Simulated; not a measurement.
# Formation energy of Ni_P in NbPO₅

Ni on a P site (Ni_P) in NbPO₅ (P4/n), in a supercell of 56 atoms, by PBEsol. Formation energies are given with chemical potentials of the pure elements. For P that is the P-rich limit. Other conditions shift all charge states alike, by an amount that depends on the compounds of Ni too. Each straight piece belongs to one charge state, whose charge is the slope; dots mark the transition levels.

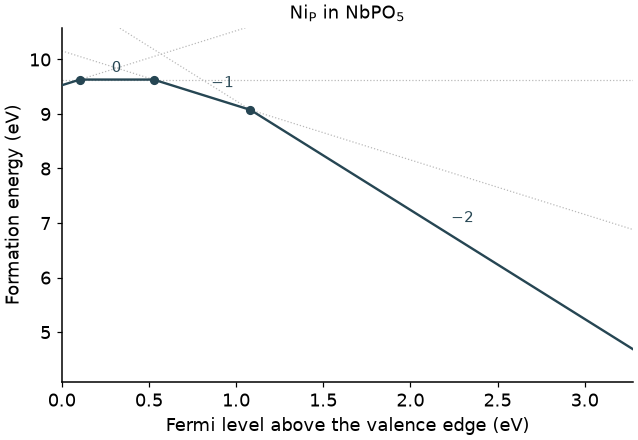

**Which charge state is the lowest with the Fermi level 2.6 eV above the valence edge, and what does the defect cost there?** −2, at 6.04 eV.

**Where is the level ε(+1/0)?** 0.10 eV above the valence edge, which is 3.18 eV below the conduction edge.

**Does it act as a donor or an acceptor when the Fermi level is in the middle of the gap?** As an acceptor: it is negatively charged.

Levels within about 0.2 eV of a band edge can't be told from shallow ones in a cell of 56 atoms. Charge states from +1 to −2 were run. Charged states carry corrections for the periodic images and the potential's zero, of up to 0.33 eV. The gap of 3.28 eV is that of PBEsol, which is as a rule too small; with a hybrid functional levels can move by several tenths of an eV too. Ni is taken from the pure element. If one of its compounds is more stable under these conditions, the defect costs more, by the same amount in every charge state. The host's structure is taken as given; whether NbPO₅ has it at room conditions isn't tested.

Values given without a source come from calculations.

Measured cost of this study's runs, whether or not they are used above:

| run | level | formula | atoms | charge | k-mesh | cutoff | hardware | runs | wall time |
| --- | --- | --- | --- | --- | --- | --- | --- | --- | --- |
| DFPT phonons | PBEsol | NbPO5 | 14 | 0 | 4×4×6 | 420 eV | 8 threads of Arm Neoverse V2, shared host | 1 | 2.6 min |
| SCF | PBEsol | NbPO5 | 14 | 0 | 5×5×7 | 420 eV | 8 threads of Arm Neoverse V2, shared host | 1 | 2.6 s |
| SCF | PBEsol | NbPO5 | 56 | 0 | 1×1×1 | 420 eV | 8 threads of Arm Neoverse V2, shared host | 1 | 2.3 s |
| relaxation of atoms | PBEsol | NbPO5 | 56 | 0 | 1×1×1 | 420 eV | 8 threads of Arm Neoverse V2, shared host | 2 | 9.8 to 30 s each |
| relaxation of atoms | PBEsol, spin-polarised | Nb8NiP7O40 | 56 | -2 to +1 | 1×1×1 | 420 eV | 8 threads of Arm Neoverse V2, shared host | 9 | 2.4 to 7.1 min each |
| relaxation of atoms | PBEsol | Nb8NiP7O40 | 56 | -1 | 1×1×1 | 420 eV | 8 threads of Arm Neoverse V2, shared host | 1 | 2.4 min |
| relaxation of atoms | PBEsol | Nb8NiP7O40 | 56 | +1 | 1×1×1 | 420 eV | 8 threads of Arm Neoverse V2, overloaded host | 1 | 2.6 min |
| relaxation of atoms | PBEsol | NbPO5 | 28 | 0 | 1×1×2 | 420 eV | 8 threads of Arm Neoverse V2, overloaded host | 1 | 13 s |
| SCF and bands | PBEsol | NbPO5 | 14 | 0 | 5×5×7 | 420 eV | 8 threads of Arm Neoverse V2, shared host | 2 | 52 to 56 s each |
| SCF and fields at the nuclei, from a saved state | PBEsol, spin-polarised | Nb8NiP7O40 | 56 | -2 to +1 | 2×2×2 | 420 eV | 8 threads of Arm Neoverse V2, shared host | 9 | 79 s to 1.9 min each |
| SCF, from a saved state | PBEsol, spin-polarised | Nb8NiP7O40 | 56 | 0 | 2×2×2 | 420 eV | 8 threads of Arm Neoverse V2, shared host | 8 | 1.9 to 2.7 min each |
| SCF, from a saved state | PBEsol | Nb8NiP7O40 | 56 | -1 to +1 | 2×2×2 | 420 eV | 8 threads of Arm Neoverse V2, shared host | 2 | 38 to 46 s each |
| SCF | PBEsol | NbPO5 | 28 | 0 | 2×2×4 | 420 eV | 8 threads of Arm Neoverse V2, shared host | 1 | 7.8 s |
| place-levels (post-processing) | PBEsol | Nb8NiP7O40 | 56 | 0 | – | – | 8 threads of Arm Neoverse V2, shared host | 1 | 1.2 s |

Each time is that of one step. Some steps read the files of earlier runs, which need not all be listed here.
